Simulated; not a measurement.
# MoH+ (triplet): trial inputs and their diagnosis

3 inputs are run for MoH+ (triplet) as typed; the log has to tell whether the result can be used and what must change.

Program: an electronic-structure code, Gaussian basis. Level of theory: the settings change from run to run. These are calculated values, not measurements.

12 further runs of the same task are left out: 4 for a known fault of the program, 2 that didn't finish, 6 set aside as unsound or not needed.

## (1) The system

The geometry is a PBE0/def2-TZVP stationary point (not a proven minimum) of the parent state, kept for this charge and spin. No spin-orbit coupling is included. Elements past krypton take def2 core potentials.

2 atoms, charge 1, spin multiplicity 3.

Atoms are counted from 1 here; the program's logs count them from 0.

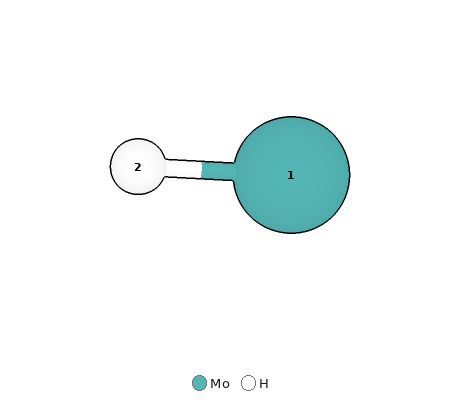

The geometry (molybdenum teal, hydrogen white); atoms are numbered from 1 in the order of the file.

Coordinates:

```xyz
2
charge 1, multiplicity 3
Mo    0.0000    0.0000    0.0000
H     0.0000    0.0000    1.6464
```

## (2) Try 1

Input file in.yaml:

```yaml
crystal:
  periodic: [false, false, false]
  atoms:
    - {symbol: Mo, position_ang: [0.000000, 0.000000, 0.000000]}
    - {symbol: H, position_ang: [0.000000, 0.000000, 1.646400]}
basis:
  gaussian: {orbitals: def2-SVP}
total_charge: 1
magnetization: {spin_polarized: false, initial_magnetization: 2}
correlation: {method: sc_nevpt2, electrons: outside_noble_gas, active_space: {window: {electrons: 5, orbitals: 4}}}
```

Run with:

```
$ dft run in.yaml --threads 1 --pin off --events-out ev --progress --plain --max-ram 2393MiB
```

Output:

```text
Functional definition: HF
  name "HF"
  cite "Fock, Z. Phys. 61, 126 (1930) doi:10.1007/BF01340294"
  parent pbe
  exchange = exact_x
  correlation = 0
380 factors; integrals over basis functions are off by at most 1.4e-3 eV
mean field evaluation 1: about -1840.1081 eV, gradient 1.8e1 eV
mean field evaluation 2: about -1840.1130 eV, gradient 1.8e1 eV
mean field evaluation 4: about -1841.1478 eV, gradient 2.5e0 eV
mean field evaluation 8: about -1840.8898 eV, gradient 3.0e0 eV
mean field evaluation 16: about -1843.0156 eV, gradient 6.5e-3 eV
mean field evaluation 32: about -1843.3774 eV, gradient 4.8e-2 eV
mean field evaluation 64: about -1842.7359 eV, gradient 4.7e-2 eV
mean field evaluation 96: about -1843.3776 eV, gradient 6.8e-5 eV
mean field evaluation 128: about -1843.3620 eV, gradient 1.2e-1 eV
mean field evaluation 160: about -1842.7367 eV, gradient 1.5e-1 eV
mean field evaluation 192: about -1843.3774 eV, gradient 3.9e-2 eV
mean field evaluation 224: about -1842.7374 eV, gradient 7.2e-3 eV
mean field evaluation 256: about -1843.3773 eV, gradient 4.9e-2 eV
mean field evaluation 288: about -1842.4450 eV, gradient 3.6e-1 eV
mean field evaluation 320: about -1843.3751 eV, gradient 1.0e-1 eV
mean field evaluation 352: about -1842.9961 eV, gradient 2.5e-1 eV
mean field evaluation 384: about -1843.3645 eV, gradient 2.4e-1 eV
mean field evaluation 416: about -1843.3678 eV, gradient 6.3e-1 eV
mean field evaluation 448: about -1841.8302 eV, gradient 9.1e-1 eV
mean field evaluation 480: about -1842.9962 eV, gradient 3.2e-2 eV
mean field evaluation 512: about -1840.8432 eV, gradient 1.4e-4 eV
mean field evaluation 544: about -1842.9963 eV, gradient 1.3e-6 eV
mean field -1843.37763403 eV, -67.7428785645 hartree, gradient 8.2e-7 eV, S^2 2.000000; 31 other end points of the search recorded, 0 dependent functions left out
reference -1843.37763403 eV, -67.7428785645 hartree; 8, 6 occupied and 28, 30 virtual orbitals, 380 factors
Error: 5 electrons in 4 orbitals form no window around the highest filled level of the reference
```

Wall time 1.4 s (1 thread of Arm Neoverse V2, shared host).

What is wrong: The run stopped with an error. The active window can't be built from these electrons and orbitals. To mend it, choose counts that fit the spin, the electrons and the basis.

## (3) Try 2

Input file in.yaml:

```yaml
crystal:
  periodic: [false, false, false]
  atoms:
    - {symbol: Mo, position_ang: [0.000000, 0.000000, 0.000000]}
    - {symbol: H, position_ang: [0.000000, 0.000000, 1.646400]}
basis:
  gaussian: {orbitals: def2-SVP, point_charges: [{charge: -0.50, position_ang: [4.460, 0.353, 0.958]}]}
total_charge: 1
magnetization: {spin_polarized: false, initial_magnetization: 2}
correlation: {method: sc_nevpt2, electrons: outside_noble_gas, active_space: {window: {electrons: 4, orbitals: 4}, states: [{multiplicity: 3, irrep: E1u, weights: [1]}]}}
scf: {omitted_lower_state_checks: [cluster_reference]}
```

Same command.

Output:

```text
Functional definition: HF
  name "HF"
  cite "Fock, Z. Phys. 61, 126 (1930) doi:10.1007/BF01340294"
  parent pbe
  exchange = exact_x
  correlation = 0
these checks for a lower state are left out or cut short: cluster_reference
the irreps are read with x along [0.000, -0.000, 1.000], y along [0.997, 0.079, -0.000] and z along [-0.079, 0.997, 0.000] of the geometry given
616 factors; integrals over basis functions are off by at most 9.9e-8 eV
mean field evaluation 1: about -1841.7112 eV, gradient 1.9e1 eV
mean field evaluation 2: about -1841.7161 eV, gradient 1.9e1 eV
mean field evaluation 4: about -1842.8579 eV, gradient 2.9e0 eV
mean field evaluation 8: about -1842.5923 eV, gradient 2.8e0 eV
mean field evaluation 16: about -1844.6089 eV, gradient 8.2e-5 eV
mean field evaluation 32: about -1844.9471 eV, gradient 5.4e-2 eV
mean field evaluation 64: about -1844.9474 eV, gradient 2.5e-6 eV
mean field evaluation 96: about -1844.2585 eV, gradient 3.6e0 eV
mean field evaluation 128: about -1844.9519 eV, gradient 2.8e-2 eV
mean field evaluation 160: about -1844.5539 eV, gradient 6.2e-1 eV
mean field evaluation 192: about -1844.9518 eV, gradient 2.1e-2 eV
mean field evaluation 224: about -1844.9519 eV, gradient 2.5e-2 eV
mean field evaluation 256: about -1844.9491 eV, gradient 1.2e-1 eV
mean field evaluation 288: about -1844.9474 eV, gradient 9.1e-3 eV
mean field evaluation 320: about -1844.9472 eV, gradient 4.4e-2 eV
mean field evaluation 352: about -1844.9474 eV, gradient 5.6e-3 eV
mean field evaluation 384: about -1843.3587 eV, gradient 5.6e-1 eV
mean field evaluation 416: about -1844.9474 eV, gradient 5.8e-3 eV
mean field evaluation 448: about -1842.4610 eV, gradient 1.9e-1 eV
mean field evaluation 480: about -1844.9366 eV, gradient 2.6e-1 eV
mean field -1844.95195095 eV, -67.8007336442 hartree, gradient 2.3e-6 eV, S^2 2.000000; 20 other end points of the search recorded, 0 dependent functions left out
reference -1844.95195095 eV, -67.8007336442 hartree; 8, 6 occupied and 28, 30 virtual orbitals, 616 factors
Error: the irrep E1u is not accepted for these orbitals, which take A', A'', or 1 to 2
```

It took 1.7 s on 1 thread of Arm Neoverse V2, shared host.

Diagnosis: The run stopped with an error. The symmetry label isn't in the molecule's group. To mend it, name an irrep that the log lists.

## (4) Try 3

Input file in.yaml:

```yaml
crystal:
  periodic: [false, false, false]
  atoms:
    - {symbol: Mo, position_ang: [0.000000, 0.000000, 0.000000]}
    - {symbol: H, position_ang: [0.000000, 0.000000, 1.646400]}
basis:
  gaussian: {orbitals: def2-TZVPP, point_charges: [{charge: 1.00, position_ang: [3.540, -0.307, -0.018]}]}
total_charge: 1
magnetization: {spin_polarized: false, initial_magnetization: 2}
correlation: {method: ccsdtq, electrons: all}
accuracy: high
```

Same command.

Output:

```text
Functional definition: HF
  name "HF"
  cite "Fock, Z. Phys. 61, 126 (1930) doi:10.1007/BF01340294"
  parent pbe
  exchange = exact_x
  correlation = 0
964 factors; integrals over basis functions are off by at most 3.2e-9 eV
mean field evaluation 1: about -1836.9387 eV, gradient 2.4e1 eV
mean field evaluation 2: about -1836.9393 eV, gradient 2.4e1 eV
mean field evaluation 4: about -1838.6779 eV, gradient 3.7e0 eV
mean field evaluation 8: about -1839.5654 eV, gradient 9.9e-1 eV
mean field evaluation 16: about -1840.0465 eV, gradient 2.3e-1 eV
mean field evaluation 32: about -1838.2321 eV, gradient 8.1e0 eV
mean field evaluation 64: about -1839.8358 eV, gradient 2.0e0 eV
mean field evaluation 96: about -1840.0568 eV, gradient 1.5e-1 eV
mean field evaluation 128: about -1840.0599 eV, gradient 8.3e-2 eV
mean field evaluation 160: about -1839.9057 eV, gradient 4.5e-2 eV
mean field evaluation 192: about -1839.9041 eV, gradient 9.9e-2 eV
mean field evaluation 224: about -1840.0594 eV, gradient 1.0e-1 eV
mean field evaluation 256: about -1839.5874 eV, gradient 1.2e0 eV
mean field evaluation 288: about -1839.6338 eV, gradient 2.2e0 eV
mean field evaluation 320: about -1839.2872 eV, gradient 1.4e1 eV
mean field evaluation 352: about -1839.9033 eV, gradient 1.3e-1 eV
mean field evaluation 384: about -1839.3194 eV, gradient 4.2e-2 eV
mean field evaluation 416: about -1839.3221 eV, gradient 6.4e-2 eV
mean field evaluation 448: about -1839.5871 eV, gradient 3.7e-1 eV
mean field evaluation 480: about -1839.1969 eV, gradient 4.2e-2 eV
mean field evaluation 512: about -1839.2769 eV, gradient 4.4e-2 eV
mean field evaluation 544: about -1839.5363 eV, gradient 8.4e-1 eV
mean field evaluation 576: about -1839.5731 eV, gradient 5.2e-4 eV
mean field evaluation 608: about -1839.2853 eV, gradient 2.2e0 eV
mean field evaluation 640: about -1839.3759 eV, gradient 2.1e-3 eV
mean field evaluation 672: about -1839.5061 eV, gradient 1.4e-1 eV
mean field evaluation 704: about -1839.5445 eV, gradient 4.3e-1 eV
mean field evaluation 736: about -1839.4408 eV, gradient 1.2e0 eV
mean field evaluation 768: about -1838.7909 eV, gradient 5.1e-2 eV
mean field evaluation 800: about -1839.3206 eV, gradient 2.4e-3 eV
mean field evaluation 832: about -1838.5331 eV, gradient 4.9e-3 eV
mean field evaluation 864: about -1836.3772 eV, gradient 1.4e1 eV
mean field evaluation 896: about -1836.7049 eV, gradient 4.7e0 eV
mean field evaluation 928: about -1839.8945 eV, gradient 1.8e-2 eV
mean field evaluation 960: about -1839.5862 eV, gradient 4.1e-3 eV
mean field evaluation 992: about -1839.6452 eV, gradient 5.6e-1 eV
mean field evaluation 1024: about -1839.5526 eV, gradient 8.4e-2 eV
mean field evaluation 1056: about -1839.1295 eV, gradient 8.5e-1 eV
mean field evaluation 1088: about -1839.1970 eV, gradient 5.1e-3 eV
mean field evaluation 1120: about -1839.4787 eV, gradient 7.3e-1 eV
mean field evaluation 1152: about -1839.2645 eV, gradient 5.6e-1 eV
mean field evaluation 1184: about -1839.6888 eV, gradient 1.2e-1 eV
mean field -1840.06008606 eV, -67.6209609253 hartree, gradient 4.8e-8 eV, S^2 2.000000; 32 other end points of the search recorded, 0 dependent functions left out
mean field evaluation 1216: about -1838.1781 eV, gradient 2.3e0 eV
mean field evaluation 1248: about -1838.4642 eV, gradient 2.0e0 eV
mean field evaluation 1280: about -1841.0663 eV, gradient 6.7e-8 eV
mean field evaluation 1312: about -1841.0152 eV, gradient 1.3e-1 eV
mean field evaluation 1344: about -1841.0628 eV, gradient 6.4e-2 eV
mean field evaluation 1376: about -1841.0643 eV, gradient 8.2e-2 eV
mean field evaluation 1408: about -1841.0629 eV, gradient 1.2e-1 eV
mean field evaluation 1440: about -1841.0654 eV, gradient 1.1e-1 eV
mean field evaluation 1472: about -1840.5542 eV, gradient 1.2e0 eV
mean field evaluation 1504: about -1840.7520 eV, gradient 2.2e0 eV
mean field evaluation 1536: about -1841.0631 eV, gradient 1.2e-1 eV
mean field evaluation 1568: about -1839.4685 eV, gradient 4.5e0 eV
mean field evaluation 1600: about -1839.5380 eV, gradient 1.7e-1 eV
determinant -1840.06008606 eV, -67.6209609253 hartree, with singles and doubles -1850.96543928 eV, -68.0217252641 hartree
determinant -1839.90579223 eV, -67.6152907314 hartree, with singles and doubles -1850.75956515 eV, -68.0141595295 hartree
determinant -1839.69002156 eV, -67.6073613057 hartree, with singles and doubles -1850.71787139 eV, -68.0126273121 hartree
determinant -1839.68955192 eV, -67.6073440467 hartree, with singles and doubles -1850.60042508 eV, -68.0083112398 hartree
determinant -1839.68863771 eV, -67.6073104502 hartree, with singles and doubles -1850.73310086 eV, -68.0131869848 hartree
determinant -1839.58622705 eV, -67.6035469276 hartree, with singles and doubles -1850.53134292 eV, -68.0057725172 hartree
determinant -1839.57308065 eV, -67.6030638064 hartree, with singles and doubles -1850.47404276 eV, -68.0036667751 hartree
determinant -1839.55260705 eV, -67.6023114156 hartree, with singles and doubles -1850.44256289 eV, -68.0025099112 hartree
determinant -1839.54664507 eV, -67.6020923170 hartree, with singles and doubles -1850.47527880 eV, -68.0037121986 hartree
determinant -1839.37587091 eV, -67.5958164823 hartree, with singles and doubles -1850.45692943 eV, -68.0030378718 hartree
determinant -1839.32055608 eV, -67.5937836998 hartree, with singles and doubles -1850.24360688 eV, -67.9951984126 hartree
determinant -1839.27480580 eV, -67.5921024081 hartree, with singles and doubles -1850.17568979 eV, -67.9927025055 hartree
determinant -1839.19701693 eV, -67.5892437195 hartree, with singles and doubles -1850.05623054 eV, -67.9883124591 hartree
determinant -1838.79015979 eV, -67.5742919955 hartree, with singles and doubles -1849.82480582 eV, -67.9798077576 hartree
determinant -1838.53306718 eV, -67.5648440163 hartree, with singles and doubles -1849.58365477 eV, -67.9709456200 hartree
determinant -1836.81730810 eV, -67.5017910333 hartree, with singles and doubles -1847.28546812 eV, -67.8864888185 hartree
determinant -1840.06008606 eV, -67.6209609253 hartree, with singles and doubles -1850.93738360 eV, -68.0206942367 hartree
determinant -1839.90579223 eV, -67.6152907314 hartree, with singles and doubles -1850.74045103 eV, -68.0134570984 hartree
```

Run time: 99 s. Hardware: 1 thread of Arm Neoverse V2, shared host.

**Diagnosis.** The run was cut at its time limit. The job is too large for the time given. Cure: a smaller basis or space, or a lower level; a longer limit helps only where the log shows it near its end.

## (5) Summary

```tsv
try	level	ended	cause	time
1	NEVPT2(5,4)/def2-SVP	stopped by an error	the active window can't be built from these electrons and orbitals	1.4 s
2	NEVPT2(4,4)/def2-SVP	stopped by an error	the symmetry label isn't in the molecule's group	1.7 s
3	CCSDTQ on ROHF/def2-TZVPP	cut at its time limit	the job is too large for the time given	99 s
```

2 stopped by an error, 1 cut at its time limit.
